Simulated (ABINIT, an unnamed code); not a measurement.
AlCl3 (C2/m), treated twice.

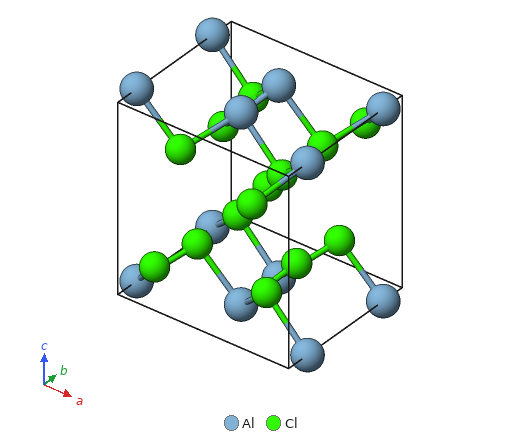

The structure (aluminium light blue, chlorine green). Some periodic images of atoms are drawn too.

It takes space group C2/m (No. 12, monoclinic). The conventional cell has a = 5.914 Å, b = 10.234 Å, c = 6.148 Å, α = 90.00°, β = 108.25°, γ = 90.00°. Al has 6 Cl at 2.31 Å nearest. Nearest to Cl lie 2 Al at 2.31 Å. Nearest to Cl lie 2 Al at 2.31 Å. Farther neighbours and most contacts between anions are not listed.

```cif
data_structure
_symmetry_space_group_name_H-M 'P 1'
_symmetry_Int_Tables_number 1
_cell_length_a 5.9100
_cell_length_b 5.9100
_cell_length_c 6.1480
_cell_angle_alpha 99.015
_cell_angle_beta 99.015
_cell_angle_gamma 119.955
_cell_volume 176.69
loop_
_atom_site_label
_atom_site_type_symbol
_atom_site_fract_x
_atom_site_fract_y
_atom_site_fract_z
_atom_site_occupancy
Al1 Al 0.83380 0.16620 0.00000 1
Al2 Al 0.16620 0.83380 0.00000 1
Cl3 Cl 0.06951 0.42689 0.77520 1
Cl4 Cl 0.57311 0.93049 0.22480 1
Cl5 Cl 0.93049 0.57311 0.22480 1
Cl6 Cl 0.42689 0.06951 0.77520 1
Cl7 Cl 0.21470 0.21470 0.22630 1
Cl8 Cl 0.78530 0.78530 0.77370 1
```

The cell and positions come from the Crystallography Open Database and are kept as given unless a step says otherwise.

The first (ABINIT, G0W0 on PBEsol, norm-conserving files, 2×2×2 mesh, 239 bands, screening to 141.5 eV, Godby-Needs plasmon pole) moved the gap on the mesh from 5.15 eV to 7.84 eV.

What gap does the second give (ABINIT, G0W0 on PBEsol, norm-conserving files, 2×2×2 mesh, 239 bands, screening to 141.5 eV, contour deformation)?

7.84 eV, that is −0.004 eV from the first. These two treatments agree here; that need not hold for other pole counts or grids.

In the G0W0 run levels were corrected at 3 k points alone, so a gap called «on the mesh» is the least over those, and an edge elsewhere would be missed.

The 2×2×2 mesh is coarse for this cell, which bears on the long-range parts of exchange and screening.

Wall times in the study that this comes from, which may hold more runs than are used here (ABINIT, PBEsol, AlCl3, 8 atoms, cutoff 25 Ha), all on 4 MPI ranks of Arm Neoverse V1, shared host:

| run | k-mesh | bands | screening cutoff | frequencies | wall time |
| --- | --- | --- | --- | --- | --- |
| SCF | 4×4×4 | – | – | – | 70 s |
| states at fixed density | 2×2×2 | 605 | – | – | 15 min |
| screening | 2×2×2 | 239 | 5.2 Ha | plasmon pole | 2.4 min |
| G0W0 self-energy | 2×2×2 | 239 | 5.2 Ha | plasmon pole | 1.7 min |
| screening | 2×2×2 | 239 | 5.2 Ha | – | 3.8 min |
| G0W0 self-energy | 2×2×2 | 239 | 5.2 Ha | contour deformation | 55 s |

Each time is that of one step. Some steps read the files of earlier runs, which need not all be listed here.

[Paths, hosts, dates, memory and timing lines, banners, echoed tables and standing remarks are left out of the program output.]

[Logs are printed without paths, hosts, clocks, repeated set-up lines and the standing remarks that a program may print on its own settings, such as how far it seeks lower states.]

[Runs of the session that timed out or met a known fault of the program may be left out.]

[Hosts, paths, dates, database ids (printed as entryN), source tags and the programs' standing remarks are cut or masked in the printed files.]

[G0W0 gaps are taken among the corrected bands and points alone; a level outside them can change the order at an edge.]

[Where the unnamed code stands beside ABINIT at settings called matched, ABINIT's density can come from a denser mesh and the files from another edition; pairs whose starting gaps differed by over 0.03 eV were left out, so agreement reads better than it is.]
